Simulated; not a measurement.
# Hg: a listed cell, distorted in several ways

A set of self-consistent runs on Hg under further strains and shifts, swapped elements, distortions that keep the symmetry, other functionals, to map its energy surface near the listed cell.

Computed with an electronic-structure code (DFT PBE, scalar-relativistic, plane waves, PAW, unless a step's input says otherwise).

1 further run of the same task is left out (it didn't finish).

## (1) Starting point

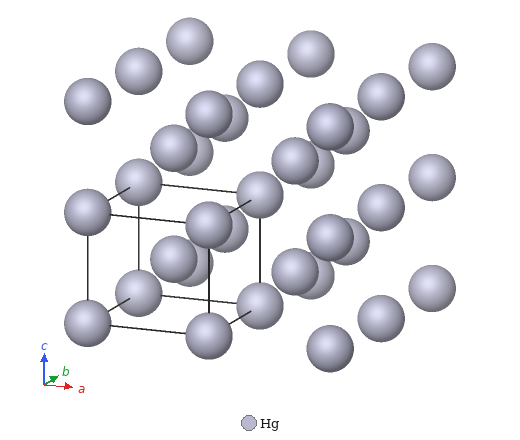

The starting structure, seen slightly off an axis (mercury light grey). 2×2×2 cells are drawn. Atoms on the faces are drawn again on the opposite ones. The cell drawn here is the conventional one.

Coordinates:

```xyz
1
Lattice="-2.0697 2.0697 1.8023 2.0697 -2.0697 1.8023 2.0697 2.0697 -1.8023" Properties=species:S:1:pos:R:3 pbc="T T T"
Hg    0.0000    0.0000    0.0000
```

The structure comes from the Materials Project (structure only).

## (2) A distortion that keeps the symmetry

What differs from the listed cell: strain xx, yy, zz, yz, xz, xy = +2.9, +2.9, +1.4, +0.0, +0.0, +0.0 %.

File input.yaml:

```yaml
crystal:
  lattice:
    - [-2.130544033, 2.130544033, 1.8282105152]
    - [2.130544033, -2.130544033, 1.8282105152]
    - [2.130544033, 2.130544033, -1.8282105152]
  atoms:
    - { symbol: Hg, position: [0.0, 0.0, 0.0] }
basis:
  ecutwfc: 420
kpoints:
  mp_grid: { grid: [16, 16, 16] }
hamiltonian:
  xc: pbe
scf:
  occupations: { method: gaussian, width: 0.1 }
output:
  forces: true
  stress: true
  eigenvalues: true
```

Launch:

```
> dft run input.yaml --threads 1 --pin off --max-ram 1331MiB --backend cpu --events-out ev --progress --plain --runs-dir out
```

What it wrote, shortened:

```text
Warning: RAYON_NUM_THREADS=1 ignored (pool sized by the plan → 1); use --threads N
[...]
Pseudopotentials: kind: paw
Pseudopotential: Hg, paw, valence charge 20, recommended cutoff 420 eV (normal), Hg.paw
Functional definition: PBE
[...]
Crystal: 1 atoms, lattice volume = 33.195 Å³
Basis set: ecut = 420 eV, 639 PW (Γ), exchange–correlation on 48×48×48 points (8 copies of the dense FFT grid, shifted against one another)
Bands: 14, of which v1, the nominal top of the filled ones, is band 10 counted from 1 (9 counted from 0)
Symmetry: 16 space group operations
Space group: I4/mmm (ITA 139), of the structure as read, at distance tolerance 3.2e-5 Å
k-points: 349 of 4096
[...]
SCF iter   1: F=—  HF=-13813.443711 eV  |F-HF|=—  |Δ(HF+E_count)|=         —  Δρ=1.26e-3  dr2=6.92e-4  ethr=1.77e-3  ⟨swp⟩=5.6  Hψ=25415  notcnv=0
[...]
SCF iter   6: F=-13813.444142 eV  HF=-13813.444142 eV  |F-HF|=1.73e-8  |Δ(HF+E_count)|=   1.04e-7  Δρ=6.85e-6  dr2=1.82e-8  ethr=5.00e-10  ⟨swp⟩=5.0  Hψ=20867  notcnv=0
[...]
SCF converged after 6 iterations
Free energy (F): -13813.444142 eV
[...]
E sigma→0 (E₀):  -13813.443891 eV
Entropy (-TS):   -0.000500 eV (-0.500 meV/atom)
Fermi energy:    9.100127 eV
[...]
--- Forces (eV/Å), atoms counted from 1 ---
  atom   1  Hg     0.00000000     0.00000000    -0.00000000
[...]
--- Stress (GPa, compression-positive) ---
       -0.557039      -0.000000      -0.000000
       -0.000000      -0.557039       0.000000
       -0.000000      -0.000000      -0.355989
  P = ⅓ Tr σ = -0.4900 GPa (-4.900 kbar)
--- Band table (eV; the first three rows and the last of 349) ---
  k-point 0: bands = ["-104.9843", "-53.4300", "-53.4300", "-53.4295", "2.4454", "2.7632", "3.0030", "3.0030", "3.1565", "3.4185", "20.1333", "20.1333", "22.4594", "23.2190"]
[...]
```

Run time: 15 s. Hardware: 1 thread of an x86-64 CPU, shared host; peak memory 0.43 GiB.

## (3) A run with other settings

Changes to input.yaml since step 2:

```diff
@@ -14,6 +14,7 @@
 scf:
-  occupations: { method: gaussian, width: 0.1 }
+  occupations: { method: fixed }
+  max_iter: 50
 output:
   forces: true
+  eigenvalues: true
   stress: true
-  eigenvalues: true
```

Launch:

```
> dft run input.yaml --threads 1 --pin off --max-ram 1331MiB --backend cpu --events-out ev --progress --plain --runs-dir out
```

What it wrote, shortened:

```text
Warning: RAYON_NUM_THREADS=1 ignored (pool sized by the plan → 1); use --threads N
[...]
Pseudopotentials: kind: paw
Pseudopotential: Hg, paw, valence charge 20, recommended cutoff 420 eV (normal), Hg.paw
Functional definition: PBE
[...]
Crystal: 1 atoms, lattice volume = 33.195 Å³
Basis set: ecut = 420 eV, 639 PW (Γ), exchange–correlation on 48×48×48 points (8 copies of the dense FFT grid, shifted against one another)
Bands: 14, of which v1, the nominal top of the filled ones, is band 10 counted from 1 (9 counted from 0)
Symmetry: 16 space group operations
Space group: I4/mmm (ITA 139), of the structure as read, at distance tolerance 3.2e-5 Å
k-points: 349 of 4096
[...]
SCF iter   1: F=—  HF=-13813.437212 eV  |F-HF|=—  |Δ(HF+E_count)|=         —  Δρ=1.83e-3  dr2=1.43e-3  ethr=1.77e-3  ⟨swp⟩=4.8  Hψ=22384  notcnv=0  defer=679
[...]
SCF iter   6: F=-13813.437647 eV  HF=-13813.437647 eV  |F-HF|=1.27e-11  |Δ(HF+E_count)|=   1.22e-9  Δρ=3.66e-7  dr2=3.33e-11  ethr=1.43e-11  ⟨swp⟩=4.7  Hψ=20153  notcnv=0
[...]
SCF converged after 6 iterations
Free energy (F): -13813.437647 eV
[...]
E sigma→0 (E₀):  -13813.437647 eV
Fermi energy:    9.803651 eV
[...]
--- Forces (eV/Å), atoms counted from 1 ---
  atom   1  Hg     0.00000000    -0.00000000     0.00000000
[...]
--- Stress (GPa, compression-positive) ---
       -0.046228      -0.000000      -0.000000
       -0.000000      -0.046228       0.000000
       -0.000000       0.000000       0.060831
  P = ⅓ Tr σ = -0.0105 GPa (-0.105 kbar)
--- Band table (eV; the first three rows and the last of 349) ---
  k-point 0: bands = ["-104.9660", "-53.4122", "-53.4122", "-53.4099", "2.4530", "2.7775", "3.0188", "3.0188", "3.1732", "3.4328", "20.1384", "20.1384", "22.4672", "23.2261"]
[...]
```

Run time: 19 s. Hardware: 1 thread of an x86-64 CPU, shared host; peak memory 0.42 GiB.

## (4) A look at that input

This run ends as converged, with warnings (band overlap at count, metallic iterate). Convergence says nothing about whether the input makes sense.

In the input, scf.occupations.method is fixed; scf.occupations.width is missing. The risk: fixed occupations where they can't hold. The run converged, but that does not make its result sound.

The way back: set scf.occupations.method to gaussian and scf.occupations.width to 0.1.

```csv
run,ending,energy change,pressure (GPa),gap (eV),force (eV/Å),cycles,time
step 2,converged,0,-0.5,0.00,0.00,6,15 s
altered,converged,+6.2 meV/atom (σ→0),0.0,0.00,0.00,6,19 s
```

Changing the smearing moves the energy by +6.2 meV/atom (σ→0 values), and the pressure goes from -0.5 to 0.0 GPa.

## (5) A change within a subgroup

The change: strain xx, yy, zz, yz, xz, xy = -0.2, -0.2, +3.0, +1.8, +1.8, +6.0 %.

File input.yaml:

```yaml
crystal:
  lattice:
    - [-1.9076068025, 1.9738578066, 1.8565059658]
    - [1.9738578066, -1.9076068025, 1.8565059658]
    - [2.1559702025, 2.1559702025, -1.7804239776]
  atoms:
    - { symbol: Hg, position: [0.0, 0.0, 0.0] }
basis:
  ecutwfc: 420
kpoints:
  mp_grid: { grid: [14, 14, 12] }
hamiltonian:
  xc: pbe
scf:
  occupations: { method: gaussian, width: 0.1 }
output:
  forces: true
  stress: true
  eigenvalues: true
```

Launch:

```
> dft run input.yaml --threads 1 --pin off --max-ram 1331MiB --backend cpu --events-out ev --progress --plain --runs-dir out
```

What it wrote, shortened:

```text
Warning: RAYON_NUM_THREADS=1 ignored (pool sized by the plan → 1); use --threads N
[...]
Pseudopotentials: kind: paw
Pseudopotential: Hg, paw, valence charge 20, recommended cutoff 420 eV (normal), Hg.paw
Functional definition: PBE
[...]
Crystal: 1 atoms, lattice volume = 31.530 Å³
Basis set: ecut = 420 eV, 611 PW (Γ), exchange–correlation on 48×48×48 points (8 copies of the dense FFT grid, shifted against one another)
Bands: 14, of which v1, the nominal top of the filled ones, is band 10 counted from 1 (9 counted from 0)
Symmetry: 4 space group operations
Space group: C2/m (ITA 12), of the structure as read, at distance tolerance 3.2e-5 Å
k-points: 639 of 2352
[...]
SCF iter   1: F=—  HF=-13813.443770 eV  |F-HF|=—  |Δ(HF+E_count)|=         —  Δρ=1.21e-3  dr2=5.28e-4  ethr=1.77e-3  ⟨swp⟩=5.6  Hψ=46349  notcnv=0
[...]
SCF iter   6: F=-13813.444182 eV  HF=-13813.444182 eV  |F-HF|=3.63e-9  |Δ(HF+E_count)|=   1.84e-8  Δρ=4.39e-6  dr2=6.40e-9  ethr=5.00e-10  ⟨swp⟩=4.9  Hψ=35168  notcnv=0
[...]
SCF converged after 6 iterations
Free energy (F): -13813.444182 eV
[...]
E sigma→0 (E₀):  -13813.443787 eV
Entropy (-TS):   -0.000792 eV (-0.792 meV/atom)
Fermi energy:    9.900322 eV
[...]
--- Forces (eV/Å), atoms counted from 1 ---
  atom   1  Hg    -0.00000000     0.00000000     0.00000000
[...]
--- Stress (GPa, compression-positive) ---
       -0.457363      -0.472376      -0.031433
       -0.472376      -0.457363      -0.031433
       -0.031433      -0.031433      -0.226046
  P = ⅓ Tr σ = -0.3803 GPa (-3.803 kbar)
--- Band table (eV; the first three rows and the last of 639) ---
  k-point 0: bands = ["-104.3437", "-52.7870", "-52.7862", "-52.7859", "2.8090", "3.3741", "3.4012", "3.7702", "3.9345", "4.0990", "19.7516", "23.0512", "23.1782", "23.9783"]
[...]
```

Run time: 25 s. Hardware: 1 thread of an x86-64 CPU, shared host; peak memory 0.52 GiB.

## (6) One element swapped, cell strained: Hg → Mg, first probe

The change: Mg takes all sites of Hg, and lengths are scaled by 1.041 as a first guess of the size; strain xx, yy, zz, yz, xz, xy = +5.2, +5.2, +3.7, +0.0, +0.0, +0.0 %.

File input.yaml:

```yaml
crystal:
  lattice:
    - [-2.2668867904, 2.2668867904, 1.9458297226]
    - [2.2668867904, -2.2668867904, 1.9458297226]
    - [2.2668867904, 2.2668867904, -1.9458297226]
  atoms:
    - { symbol: Mg, position: [0.0, 0.0, 0.0] }
basis:
  ecutwfc: 420
kpoints:
  mp_grid: { grid: [6, 6, 6] }
hamiltonian:
  xc: pbe
scf:
  occupations: { method: gaussian, width: 0.1 }
output:
  forces: true
  stress: true
  eigenvalues: true
```

Launch:

```
> dft run input.yaml --threads 1 --pin off --max-ram 1331MiB --backend cpu --events-out ev --progress --plain --runs-dir out
```

What it wrote, shortened:

```text
[...]
SCF converged after 6 iterations
Free energy (F): -1923.245272 eV
[...]
E sigma→0 (E₀):  -1923.243258 eV
Entropy (-TS):   -0.004029 eV (-4.029 meV/atom)
Fermi energy:    2.149872 eV
[...]
--- Forces (eV/Å), atoms counted from 1 ---
  atom   1  Mg     0.00000000     0.00000000    -0.00000000
[...]
--- Stress (GPa, compression-positive) ---
       -5.242024       0.000000       0.000000
        0.000000      -5.242024      -0.000000
        0.000000       0.000000      -4.653038
  P = ⅓ Tr σ = -5.0457 GPa (-50.457 kbar)
--- Band table (eV; the first three rows and the last of 30) ---
  k-point 0: bands = ["-74.6407", "-41.4001", "-41.4001", "-41.3909", "-2.8231", "10.5554", "10.6291", "10.6291", "11.9876"]
[...]
```

Wall time 2 s (1 thread of an x86-64 CPU, shared host); peak memory 0.28 GiB.

## (7) One element swapped, cell strained: Hg → Mg

Changes to input.yaml since step 6:

```diff
@@ -10,3 +10,3 @@
 kpoints:
-  mp_grid: { grid: [6, 6, 6] }
+  mp_grid: { grid: [14, 14, 14] }
 hamiltonian:
```

Launch:

```
> dft run input.yaml --threads 1 --pin off --max-ram 1331MiB --backend cpu --events-out ev --progress --plain --runs-dir out
```

What it wrote, shortened:

```text
Warning: RAYON_NUM_THREADS=1 ignored (pool sized by the plan → 1); use --threads N
[...]
Pseudopotentials: kind: paw
Pseudopotential: Mg, paw, valence charge 10, recommended cutoff 420 eV (normal), Mg.paw
Functional definition: PBE
[...]
Crystal: 1 atoms, lattice volume = 39.997 Å³
Basis set: ecut = 420 eV, 783 PW (Γ), exchange–correlation on 54×54×54 points (8 copies of the dense FFT grid, shifted against one another)
Bands: 9, of which v1, the nominal top of the filled ones, is band 5 counted from 1 (4 counted from 0)
Symmetry: 16 space group operations
Space group: I4/mmm (ITA 139), of the structure as read, at distance tolerance 3.4e-5 Å
k-points: 244 of 2744
[...]
SCF iter   1: F=—  HF=-1923.272040 eV  |F-HF|=—  |Δ(HF+E_count)|=         —  Δρ=6.92e-4  dr2=1.84e-4  ethr=1.77e-3  ⟨swp⟩=5.5  Hψ=15382  notcnv=0
[...]
SCF iter   6: F=-1923.272064 eV  HF=-1923.272064 eV  |F-HF|=1.10e-8  |Δ(HF+E_count)|=   4.00e-8  Δρ=5.35e-6  dr2=1.05e-8  ethr=7.43e-10  ⟨swp⟩=2.5  Hψ=7925  notcnv=0
[...]
SCF converged after 6 iterations
Free energy (F): -1923.272064 eV
[...]
E sigma→0 (E₀):  -1923.270802 eV
Entropy (-TS):   -0.002525 eV (-2.525 meV/atom)
Fermi energy:    2.028281 eV
[...]
--- Forces (eV/Å), atoms counted from 1 ---
  atom   1  Mg     0.00000000     0.00000000     0.00000000
[...]
--- Stress (GPa, compression-positive) ---
       -5.355187       0.000000       0.000000
        0.000000      -5.355187       0.000000
        0.000000       0.000000      -6.011326
  P = ⅓ Tr σ = -5.5739 GPa (-55.739 kbar)
--- Band table (eV; the first three rows and the last of 244) ---
  k-point 0: bands = ["-74.6990", "-41.4569", "-41.4569", "-41.4504", "-2.8290", "10.5507", "10.6221", "10.6221", "11.9759"]
[...]
```

Run time: 10 s. Hardware: 1 thread of an x86-64 CPU, shared host; peak memory 0.37 GiB.

(Continued in part 2 of 2.)
